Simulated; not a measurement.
# Ge: single points about a listed cell, part 2 of 2

How do energy, forces, pressure and gap of Ge change under moves of single atoms, random distortions, further strains and shifts, swapped elements, distortions that keep the symmetry? Each case is one self-consistent run.

DFT PBEsol, scalar-relativistic, plane waves, PAW. Earlier steps stand in the parts before.

**9. A distortion of lower symmetry**

Against the listed cell: strain xx, yy, zz, yz, xz, xy = -3.2, -3.3, -1.7, +0.0, +0.0, +0.5 %; atoms moved by 0.03 Å root mean square, at most 0.03 Å.

File input.yaml:

```yaml
crystal:
  lattice:
    - [-2.4798772218, 2.4783067831, 1.3732653527]
    - [2.4798772218, -2.4783067831, 1.3732653527]
    - [2.5044378537, 2.502867415, -1.3732653527]
  atoms:
    - { symbol: Ge, position: [0.2607341236, 0.7607341236, 0.5] }
    - { symbol: Ge, position: [0.4892658764, 0.4892658764, 0.0] }
basis:
  ecutwfc: 420
kpoints:
  mp_grid: { grid: [16, 16, 16] }
hamiltonian:
  xc: pbesol
scf:
  occupations: { method: gaussian, width: 0.1 }
output:
  forces: true
  stress: true
  eigenvalues: true
```

Started as:

```console
dft run input.yaml --threads 1 --pin off --max-ram 1331MiB --backend cpu --events-out ev --progress --plain --runs-dir out
```

Standard output, shortened:

```text
Warning: RAYON_NUM_THREADS=1 ignored (pool sized by the plan → 1); use --threads N
[...]
Pseudopotentials: kind: paw
Pseudopotential: Ge, paw, valence charge 14, recommended cutoff 420 eV (normal), Ge.paw
Functional definition: PBEsol
[...]
Crystal: 2 atoms, lattice volume = 34.094 Å³
Basis set: ecut = 420 eV, 681 PW (Γ), exchange–correlation on 54×54×54 points (8 copies of the dense FFT grid, shifted against one another)
Bands: 18, of which v1, the nominal top of the filled ones, is band 14 counted from 1 (13 counted from 0)
Symmetry: 4 space group operations
Space group: C2/c (ITA 15), of the structure as read, at distance tolerance 3.2e-5 Å
k-points: 1098 of 4096
[...]
SCF iter   1: F=—  HF=-8506.612918 eV  |F-HF|=—  |Δ(HF+E_count)|=         —  Δρ=2.20e-3  dr2=9.47e-4  ethr=1.77e-3  ⟨swp⟩=5.1  Hψ=80771  notcnv=0
[...]
SCF iter   6: F=-8506.612003 eV  HF=-8506.612003 eV  |F-HF|=7.03e-9  |Δ(HF+E_count)|=   1.83e-8  Δρ=7.75e-6  dr2=2.43e-8  ethr=3.57e-10  ⟨swp⟩=5.2  Hψ=80165  notcnv=0
[...]
SCF converged after 6 iterations
Free energy (F): -8506.612003 eV
[...]
E sigma→0 (E₀):  -8506.610303 eV
Entropy (-TS):   -0.003400 eV (-1.700 meV/atom)
Fermi energy:    12.395282 eV
[...]
--- Forces (eV/Å), atoms counted from 1 ---
  atom   1  Ge    -0.00000000     0.00000000    -0.04861946
  atom   2  Ge     0.00000000    -0.00000000     0.04861946
[...]
--- Stress (GPa, compression-positive) ---
        8.264564      -0.540332       0.000000
       -0.540332       6.472150       0.000000
        0.000000       0.000000       6.178436
  P = ⅓ Tr σ = 6.9717 GPa (69.717 kbar)
--- Band table (eV; the first three rows and the last of 1098) ---
  k-point 0: bands = ["-12.4493", "-12.3725", "-12.3566", "-12.3361", "-12.2251", "-12.2132", "-12.2021", "-12.1968", "-12.1223", "-12.0390", "-1.6808", "8.7987", "9.7649", "9.9678", "15.4930", "20.6176", "20.7665", "20.9131"]
[...]
```

Wall time 68 s (1 thread of an x86-64 CPU, shared host); peak memory 0.8 GiB.

**10. A change within a subgroup**

What differs from the listed cell: strain xx, yy, zz, yz, xz, xy = -1.9, +7.1, +7.2, +0.0, +0.0, +0.0 %; atoms moved by 0.10 Å root mean square, at most 0.10 Å.

File input.yaml:

```yaml
crystal:
  lattice:
    - [-2.5265269755, 2.7565061421, 1.4980962241]
    - [2.5265269755, -2.7565061421, 1.4980962241]
    - [2.5265269755, 2.7565061421, -1.4980962241]
  atoms:
    - { symbol: Ge, position: [0.2857804119, 0.7857804119, 0.5] }
    - { symbol: Ge, position: [0.4642195881, 0.4642195881, 0.0] }
basis:
  ecutwfc: 420
kpoints:
  mp_grid: { grid: [14, 14, 14] }
hamiltonian:
  xc: pbesol
scf:
  occupations: { method: gaussian, width: 0.1 }
output:
  forces: true
  stress: true
  eigenvalues: true
```

Started as:

```console
dft run input.yaml --threads 1 --pin off --max-ram 1331MiB --backend cpu --events-out ev --progress --plain --runs-dir out
```

Standard output, shortened:

```text
Warning: RAYON_NUM_THREADS=1 ignored (pool sized by the plan → 1); use --threads N
[...]
[... 3 set-up lines as earlier in the session ...]
[...]
Crystal: 2 atoms, lattice volume = 41.733 Å³
Basis set: ecut = 420 eV, 817 PW (Γ), exchange–correlation on 54×54×54 points (8 copies of the dense FFT grid, shifted against one another)
Bands: 18, of which v1, the nominal top of the filled ones, is band 14 counted from 1 (13 counted from 0)
Symmetry: 8 space group operations
Space group: Imma (ITA 74), of the structure as read, at distance tolerance 3.5e-5 Å
k-points: 428 of 2744
[...]
SCF iter   1: F=—  HF=-8506.424545 eV  |F-HF|=—  |Δ(HF+E_count)|=         —  Δρ=1.82e-3  dr2=1.24e-3  ethr=1.77e-3  ⟨swp⟩=5.1  Hψ=32376  notcnv=0
[...]
SCF iter   6: F=-8506.423452 eV  HF=-8506.423452 eV  |F-HF|=5.69e-9  |Δ(HF+E_count)|=   3.28e-7  Δρ=7.23e-6  dr2=2.06e-8  ethr=3.57e-10  ⟨swp⟩=3.5  Hψ=29931  notcnv=0
[...]
SCF converged after 6 iterations
Free energy (F): -8506.423452 eV
[...]
E sigma→0 (E₀):  -8506.421287 eV
Entropy (-TS):   -0.004331 eV (-2.166 meV/atom)
Fermi energy:    9.295624 eV
[...]
--- Forces (eV/Å), atoms counted from 1 ---
  atom   1  Ge     0.00000000     0.00000000    -0.30548432
  atom   2  Ge    -0.00000000    -0.00000000     0.30548432
[...]
--- Stress (GPa, compression-positive) ---
        0.864134       0.000000       0.000000
        0.000000     -11.543572      -0.000000
        0.000000      -0.000000      -8.144406
  P = ⅓ Tr σ = -6.2746 GPa (-62.746 kbar)
--- Band table (eV; the first three rows and the last of 428) ---
  k-point 0: bands = ["-15.3944", "-15.3038", "-15.3000", "-15.2789", "-15.2457", "-15.2417", "-15.2147", "-15.1971", "-15.1538", "-15.0882", "-3.0895", "5.3861", "6.7590", "8.1821", "12.9942", "14.7387", "15.6758", "16.0403"]
[...]
```

It took 35 s on 1 thread of an x86-64 CPU, shared host; peak memory 0.54 GiB.

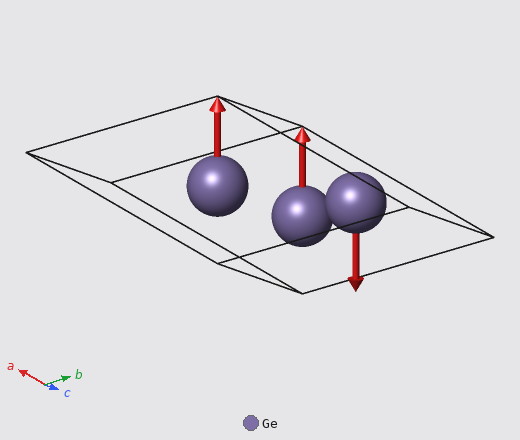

The distorted cell with the forces as red arrows; the longest stands for 0.31 eV/Å.

**11. Summary of results**

The summary covers parts 1 to 2.

```
step                                        case  energy (meV/atom)  pressure (GPa)  largest force (eV/Å)  gap on the mesh (eV)
   2          a random distortion, cell strained               +0.0            -5.0                  0.14                  0.00
   3             a change within the space group             -19.1*             5.1                  0.00                  0.00
   4        a distortion that keeps the symmetry              -1.3*            -3.3                  0.00                  0.00
   7  one element swapped, cell strained: Ge → C                n/a           -55.8                  0.00                  0.00
   8                              one atom moved             -36.9*            -0.5                  0.34                  0.00
   9              a distortion of lower symmetry             -21.4*             7.0                  0.05                  0.00
  10                  a change within a subgroup             +73.1*            -6.3                  0.31                  0.00
```

Energies are counted from step 2, with the smearing taken to zero; a star marks another k mesh, which can shift energies by itself, so starred rows don't rank against the others. Other atoms or functionals have another zero of energy (n/a). A gap of 0.00 means none on the mesh at this level.

What this shows: Among the distorted cells of the listed formula and level the largest force, 0.34 eV/Å, comes in step 8, shared by 2 atoms. The pressure is 7.0 GPa in the smallest cell and -6.3 GPa in the largest; between them shape and moved atoms count too. The distorted cells of the listed formula and level show no gap on the mesh.
